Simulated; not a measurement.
Cd16Te17 (charge −1): geometry relaxation (part 1 of 4)

Cd16Te17 (defect cell, 33 atoms in the cell, total charge −1), computed with DFT PBE, scalar-relativistic, plane waves, PAW, spin-polarised.

The structure derives from an entry of the Crystallography Open Database.

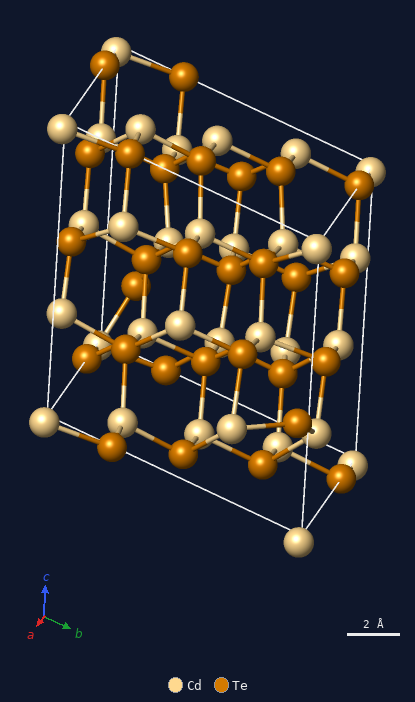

Figure 1. The starting structure (ball-and-stick view of the cell of the calculation, seen slightly off an axis).

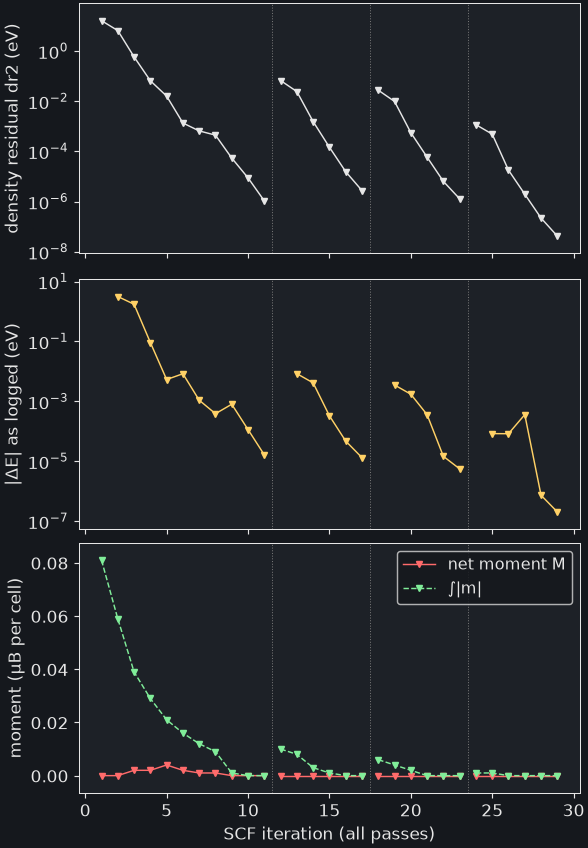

Figure 2. Convergence of the self-consistent field: density residual dr2, size of the energy change and magnetic moment against the SCF iteration. The dotted lines part the SCF passes of the relaxation: geometry steps, rejected trials and re-solves on a re-selected basis. The passes take 11, 6, 6 and 6 iterations. The net moment stays at 0.0 μB per cell, and ∫|m| falls to zero.

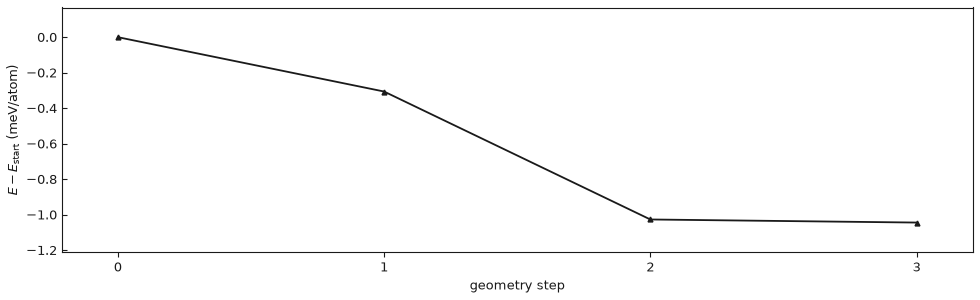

Figure 3. Progress of the relaxation, step by step (the first geometry is step 0 here and step 1 in the log).

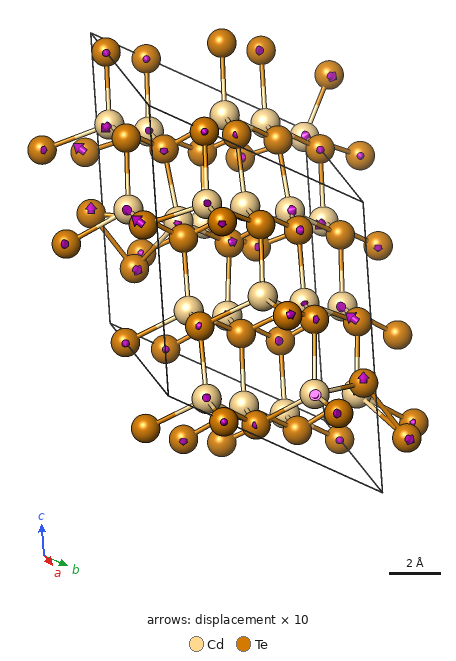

Figure 4. The starting structure with the displacements as pink arrows, magnified 10 times (ball-and-stick view of the cell of the calculation, with bonded neighbours outside it, seen slightly off an axis). Over 3 geometry steps the energy falls by 1.0 meV per atom. The largest force component goes from 0.27 to 0.0083 eV/Å. The largest move is that of Te19, 0.062 Å. Largest moves by element: Te 0.062 Å, Cd 0.049 Å. The lattice vectors keep their values. Among the contacts that change: Te17–Te33 2.780 → 2.854 Å, Cd10–Te27 2.911 → 2.849 Å, Cd14–Te19 2.898 → 2.859 Å, Cd13–Te19 2.827 → 2.865 Å. Among the angles that change: Cd6–Te19–Cd14 114.1° → 116.3°, Te31–Cd11–Te33 112.3° → 114.5°. (Atoms are counted from 1 in the order of the input.)

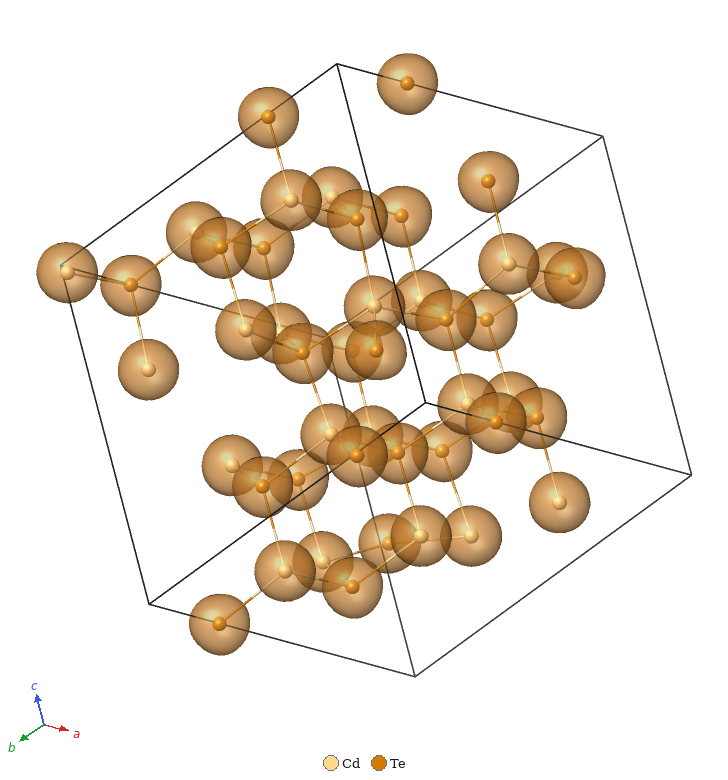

Figure 5. Isosurface of the valence pseudo-density at 0.6 e/Å³ (orange), seen at an oblique angle. Sticks mark near contacts. The outline is the calculation cell. At this value the density breaks into separate islands; it holds about 80 % of the electrons treated as valence (semicore included). It is pinched off along the Cd–Te (2.77 Å), Te–Te (2.85 Å), Cd–Te (2.82 Å) and Cd–Te (2.86 Å) contacts. On the grid the lowest density along these lines, outside the cores, is 0.36 e/Å³ (Cd–Te, 2.77 Å), 0.38 e/Å³ (Te–Te, 2.85 Å), 0.33 e/Å³ (Cd–Te, 2.82 Å) and 0.31 e/Å³ (Cd–Te, 2.86 Å). In a PAW calculation such maps are meaningful between the atoms, not at the nuclei.

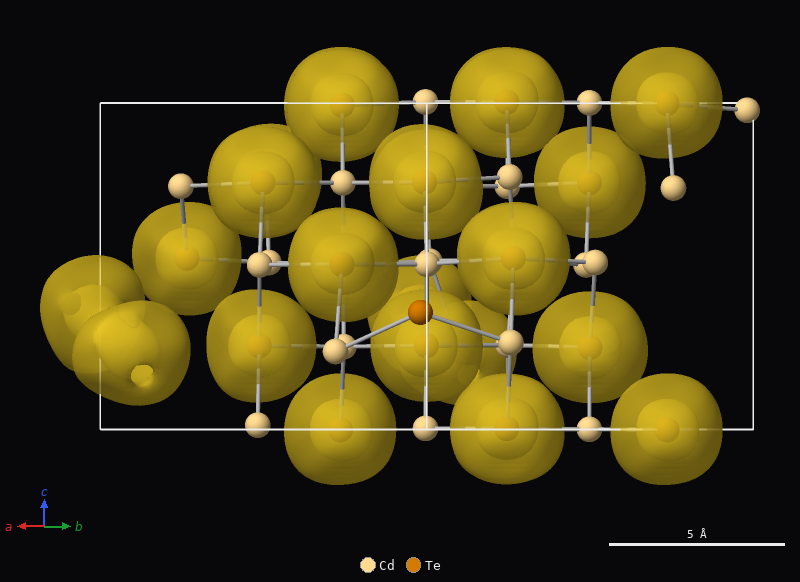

Figure 6. Isosurface of the electron localisation function at 0.5 (yellow), seen along [110]. Only the valence region is drawn (cores and ρ < 0.01 e/Å³ removed). Sticks mark near contacts. The outline is the calculation cell. Values along the shortest contacts: Cd–Te (2.77 Å): the ELF peaks at about 0.65 in the valence shell of Te, 1.2 Å from its nucleus, and drops to about 0.20 between the two atoms. Te–Te (2.85 Å): the ELF is about 0.60 at the midpoint.

These pictures come from the run below.

Input file
```yaml
crystal:
  lattice:
    - [-6.617373249, 6.617373249, -6.617373249]
    - [-6.617373249, -6.617373249, 6.617373249]
    - [6.617373249, 6.617373249, 6.617373249]
  atoms:
    - { symbol: Cd, position: [0.009436299, -0.0072435352, -0.0248321459] }
    - { symbol: Cd, position: [0.7604114672, 0.2449504951, 0.0117681849] }
    - { symbol: Cd, position: [0.7215313061, -0.0200512823, 0.2656351415], spin: 0.091 }
    - { symbol: Cd, position: [0.4948428091, 0.4910469371, 0.004019389] }
    - { symbol: Cd, position: [0.5059312787, 0.2523615719, 0.2537612542] }
    - { symbol: Cd, position: [0.4861530335, -0.0003874979, 0.5131592101] }
    - { symbol: Cd, position: [0.2493849859, 0.7479392997, 0.0009667266] }
    - { symbol: Cd, position: [0.2524687247, 0.5018578658, 0.2565879305] }
    - { symbol: Cd, position: [0.2807722019, 0.2894478263, 0.5184117709], spin: 0.091 }
    - { symbol: Cd, position: [0.2428952075, -0.0022033874, 0.7446053387], spin: 0.091 }
    - { symbol: Cd, position: [-0.0084671318, 0.7069755436, 0.2402974566], spin: 0.091 }
    - { symbol: Cd, position: [-0.0012529607, 0.4868616533, 0.5049509954] }
    - { symbol: Cd, position: [0.0025390829, 0.2474066135, 0.743949859], spin: 0.091 }
    - { symbol: Cd, position: [0.74826153, 0.7492976993, 0.5071747926], spin: 0.091 }
    - { symbol: Cd, position: [0.7514416932, 0.4948209107, 0.7560226497] }
    - { symbol: Cd, position: [0.5146834299, 0.7701877967, 0.7709828305] }
    - { symbol: Te, position: [0.0294532345, 0.1271773485, 0.2383886148], spin: 0.091 }
    - { symbol: Te, position: [0.7494201905, 0.2379896993, 0.2564868418] }
    - { symbol: Te, position: [0.7364014311, 0.0025885342, 0.523546054], spin: 0.091 }
    - { symbol: Te, position: [0.5004361186, 0.4991885329, 0.2563685636] }
    - { symbol: Te, position: [0.50610085, 0.2502866594, 0.503087234] }
    - { symbol: Te, position: [0.5004249937, 0.0085508449, 0.765725301] }
    - { symbol: Te, position: [0.2515099673, 0.7498466332, 0.2525645031] }
    - { symbol: Te, position: [0.2650940814, 0.5317107189, 0.5197647302] }
    - { symbol: Te, position: [0.2529492252, 0.2508616228, 0.7471200137], spin: 0.091 }
    - { symbol: Te, position: [0.262438173, -0.0001036437, -0.0005418828] }
    - { symbol: Te, position: [-0.008508436, 0.7302515934, 0.5045812995], spin: 0.091 }
    - { symbol: Te, position: [0.0004429474, 0.4991972849, 0.7563799294] }
    - { symbol: Te, position: [0.0075417764, 0.2567597998, -0.0017789468] }
    - { symbol: Te, position: [0.7493767594, 0.7443691646, 0.7559578633] }
    - { symbol: Te, position: [0.7382678321, 0.4801469835, -0.0051265799] }
    - { symbol: Te, position: [0.4946744942, 0.7402009067, 0.0017207251] }
    - { symbol: Te, position: [-0.0296642483, -0.0481331075, 0.3541586693], spin: 0.091 }
  host:
    lattice:
      - [0.0, 3.3086866245, 3.3086866245]
      - [3.3086866245, 0.0, 3.3086866245]
      - [3.3086866245, 3.3086866245, 0.0]
    atoms:
      - { symbol: Cd, position: [0.0, 0.0, 0.0] }
      - { symbol: Te, position: [0.25, 0.25, 0.25] }
total_charge: -1
basis:
  ecutwfc: 420
  xc_grid: 2
kpoints:
  mp_grid: { grid: [2, 2, 2], shift: [0.5, 0.5, 0.5] }
hamiltonian:
  xc: pbe
scf:
  occupations: { method: gaussian, width: 0.01 }
output:
  forces: true
  stress: false
  eigenvalues: true
  populations: true
  charged_corrections:
    defect_position: [0.0, 0.0, 0.5]
    epsilon: [[12.5827, 0.0, 0.0], [0.0, 12.5827, 0.0], [0.0, 0.0, 12.5827]]
  write_density: true
  write_potential: true
  elf: true
  volumetric_format: npy
magnetization:
  spin_polarized: true
relax:
  adjacent_minimum: "off"
  f_tol: 0.025
  max_steps: 60
```

Command:
```bash
dft run input.yaml --threads 8 --pin off --max-ram 22528MiB --backend cpu --events-out ev --progress --plain --runs-dir out
```

What the program printed
```
Engine: dft, x86_64-unknown-linux-gnu
Pseudopotentials: kind: paw
Pseudopotential: Cd, paw, valence charge 20, recommended cutoff 420 eV (normal), Cd.paw
Pseudopotential: Te, paw, valence charge 16, recommended cutoff 420 eV (normal), Te.paw
Functional definition: PBE
  parameter kappa = 0.804
  parameter beta = 0.06672455060314922
  exchange = pbe_x(kappa = kappa, mu = beta*pi^2/3)
  correlation = pbe_c(beta = beta)
Crystal: 33 atoms, lattice volume = 1159.089 Å³
Basis set: ecut = 420 eV, 22663 PW (Γ), exchange–correlation on 160×160×160 points (8 copies of the dense FFT grid, shifted against one another)
Bands: 357, of which v1, the nominal top of the filled ones, is band 297 counted from 1 (296 counted from 0)
Symmetry: 1 space group operations
Space group: P1 (ITA 1), of the structure as read, at distance tolerance 1.1e-4 Å
Magnetic group: BNS 1.1 (UNI 1), of the structure as read, at distance tolerance 1.1e-4 Å
k-points: 4 of 8 (time reversal used)
Non-local potential: Cd, projectors of the file, l = 0: 3, l = 1: 2, l = 2: 2, l = 3: 1
Non-local potential: Te, projectors of the file, l = 0: 2, l = 1: 2, l = 2: 2, l = 3: 2
PAW form: soft (Blöchl's): semilocal exchange-correlation on the pseudo side does not see the compensation charge
PAW one-centre angular grid: Cd, 590 points (default); XC on 64 Gauss nodes
PAW one-centre angular grid: Te, 590 points (default); XC on 64 Gauss nodes
Initial density: superposition of atomic densities (chi_scale 0.1, normalization cell)
Starting moments: Σ|m| = 1.001 μB on 11 of 33 sites
Initial wavefunctions: pseudopotential atomic-orbital guess
Functional: x = pbe(κ = 0.804, μ = 0.2195149727645171), c = pbe(β = 0.06672455060314922)
iter 1 solved again at ethr=2.72e-3 eV; its pass at ethr=3.10e-3 eV (dr2=1.61e1 eV) is discarded
SCF iter   1: F=—  HF=-250739.965117 eV  |F-HF|=—  |Δ(HF+E_count)|=         —  Δρ=1.46e-2 (↑1.46e-2 ↓1.29e-2)  dr2=1.63e1  dr2_m=6.90e-2  M=0.000 μB ∫|m|=0.081 μB  β_m=0.30  ethr=2.72e-3  ⟨swp⟩=2.8  Hψ=13690  notcnv=0
preconditioner: auto → Resta (q_TF=auto, 2.440 Å⁻¹)  ε∞=4.3  [insulator: Δε(μ)=0.117 eV  Ē_g=10.366 eV  σ=0.010 eV  W_gap=1.00  n_scr=320 (ndim 8)  ℏωp=18.7 eV  f_vac=0.164  D(μ)=0.00/eV (n_scr^D=0)  ε∞_Penn≈4.3]
spin=Collinear: Resta preconditioning applied to the charge; magnetization (m = ρ↑ − ρ↓) channel mixes plain (no charge-response kernel on spin).
SCF iter   2: F=—  HF=-250736.799752 eV  |F-HF|=—  |Δ(HF+E_count)|=    3.17e0  Δρ=9.18e-3 (↑9.18e-3 ↓8.30e-3)  dr2=6.55e0  dr2_m=3.48e-2  M=0.000 μB ∫|m|=0.059 μB  β_m=0.30  ethr=2.72e-3  ⟨swp⟩=2.0  Hψ=3340  notcnv=0
SCF iter   3: F=—  HF=-250735.046925 eV  |F-HF|=—  |Δ(HF+E_count)|=    1.75e0  Δρ=4.99e-3 (↑4.39e-3 ↓4.99e-3)  dr2=5.87e-1  dr2_m=1.77e-2  M=0.002 μB ∫|m|=0.039 μB  β_m=0.30  ethr=1.10e-3  ⟨swp⟩=3.0  Hψ=4412  notcnv=0  defer=444
SCF iter   4: F=—  HF=-250734.954460 eV  |F-HF|=—  |Δ(HF+E_count)|=   9.25e-2  Δρ=1.62e-3 (↑1.62e-3 ↓1.36e-3)  dr2=6.54e-2  dr2_m=8.91e-3  M=0.002 μB ∫|m|=0.029 μB  β_m=0.30  ethr=9.90e-5  ⟨swp⟩=2.2  Hψ=5152  notcnv=0  defer=436
SCF iter   5: F=—  HF=-250734.959843 eV  |F-HF|=—  |Δ(HF+E_count)|=   5.38e-3  Δρ=9.35e-4 (↑9.35e-4 ↓9.11e-4)  dr2=1.60e-2  dr2_m=4.50e-3  M=0.004 μB ∫|m|=0.021 μB  β_m=0.30  ethr=1.10e-5  ⟨swp⟩=3.0  Hψ=3650  notcnv=0  defer=436
SCF iter   6: F=—  HF=-250734.968229 eV  |F-HF|=—  |Δ(HF+E_count)|=   8.39e-3  Δρ=5.12e-4 (↑4.49e-4 ↓5.12e-4)  dr2=1.35e-3  dr2_m=2.28e-3  M=0.002 μB ∫|m|=0.016 μB  β_m=0.30  ethr=2.69e-6  ⟨swp⟩=2.0  Hψ=3648  notcnv=0  defer=436
SCF iter   7: F=—  HF=-250734.969329 eV  |F-HF|=—  |Δ(HF+E_count)|=   1.10e-3  Δρ=3.47e-4 (↑3.47e-4 ↓3.39e-4)  dr2=6.53e-4  dr2_m=1.15e-3  M=0.001 μB ∫|m|=0.012 μB  β_m=0.30  ethr=2.28e-7  ⟨swp⟩=2.0  Hψ=3766  notcnv=0  defer=436
Mixer restart at iter 7: flushing history
spin-set hold released at iteration 7 (site moments contracting): the magnetisation degrees of freedom join the quasi-Newton model from the next iteration; the mixer history was flushed
SCF iter   8: F=—  HF=-250734.969718 eV  |F-HF|=—  |Δ(HF+E_count)|=   3.89e-4  Δρ=2.50e-4 (↑2.50e-4 ↓2.42e-4)  dr2=4.43e-4  dr2_m=5.84e-4  M=0.001 μB ∫|m|=0.009 μB  β_m=0.65  ethr=1.10e-7  ⟨swp⟩=1.5  Hψ=2424  notcnv=0  defer=436
SCF iter   9: F=—  HF=-250734.970524 eV  |F-HF|=—  |Δ(HF+E_count)|=   8.06e-4  Δρ=2.35e-5 (↑2.35e-5 ↓2.31e-5)  dr2=5.41e-5  dr2_m=4.93e-7  M=-0.000 μB ∫|m|=0.001 μB  β_m=0.82  ethr=7.48e-8  ⟨swp⟩=2.0  Hψ=3602  notcnv=0  defer=436
SCF iter  10: F=—  HF=-250734.970640 eV  |F-HF|=—  |Δ(HF+E_count)|=   1.15e-4  Δρ=1.05e-5 (↑1.05e-5 ↓8.49e-6)  dr2=8.78e-6  dr2_m=1.21e-7  M=-0.000 μB ∫|m|=0.000 μB  β_m=0.91  ethr=2.63e-9  ⟨swp⟩=19.2  Hψ=29097  notcnv=0
SCF iter  11: F=-250734.970656 eV  HF=-250734.970656 eV  |F-HF|=1.72e-7  |Δ(HF+E_count)|=   1.65e-5  Δρ=4.74e-6 (↑3.85e-6 ↓4.74e-6)  dr2=1.06e-6  dr2_m=6.07e-9  M=0.000 μB ∫|m|=0.000 μB  ethr=1.48e-9  ⟨swp⟩=11.8  Hψ=20392  notcnv=0
WARN: the starting moments were not kept: the SCF closed with an absolute magnetisation of 1.7e-4 μB, where they sum to 1.001 μB in size (11 sites). That is at most 0.1 of that sum. Measured as dr2_m measures the in/out step, that magnetisation stands 3.3e-10 eV from none, at or under the dr2_threshold of 1.6e-5 eV: it is no larger than a step whose dr2_m would equal this threshold. The system may hold no moment; this SCF shows only that its start led to no more than that. To try another start: raise the starting moments (crystal.atoms[].spin, magnetization.per_species, magnetization.initial_magnetization, or on a non-collinear deck that types none of these the spinor_matrix: blocks that start its atoms; where the total moment is fixed, keep their sum and leave initial_magnetization as it is; typed ones take the place of any that the run laid by itself, positive ones on a crystal's lanthanoids without a Hubbard term where scf.initial_density.shell_occupations: [] is typed) or, if the notice of its spin-set hold's release reads "site moments contracting" or "site moments show no strong build", lengthen the hold (scf.mixing.spin_hold: { on: { confirm: 4 } }). Each may lead to a state that holds a moment. A second SCF, from the converged charge density, with the starting moments and any scf.initial_density.shell_occupations laid on it anew, would have followed, and was not run: the deck does not ask for one (magnetization.retry_lost_moments is false, the default). To let it run, set magnetization.retry_lost_moments: true and run the deck again, where that key's refused combinations let it; where memory then withholds it, that run's warning says so.
SCF 1 converged in 11 iterations: F = -250734.970656 eV  dr2 = 1.06e-6
  greatest PAW one-centre occupation: 1.000 electrons in one spin orbital (limit 2), on the Cd atom at site 0 (counted from 0), in its partial waves of l = 0
relax step   1: F+E_penalty+E_count = -250734.97065590 eV  Δ(F+E_penalty+E_count) = +0.000e0 eV  max|allowed force component| = 2.652e-1 eV/Å  Δτ_max = 0.0000 Å  (11 SCF iters, dr2 threshold 1.56e-5 eV, accepted)
Initial density: handed on by an earlier stage of this run
Starting moments: Σ|m| = 1.001 μB on 11 of 33 sites; this step starts from the density that it was given
Initial wavefunctions: those handed on with the density
iter 1 solved again at ethr=1.03e-5 eV; its pass at ethr=3.10e-3 eV (dr2=6.11e-2 eV) is discarded
```

The PBE relaxation behind this (33 atoms in its input) needed 3.6 min of wall time on 8 threads of Intel Xeon 6975P-C (Granite Rapids), with a peak memory of 13 GiB. The machine was shared, so the time is rough. The program was a development build.
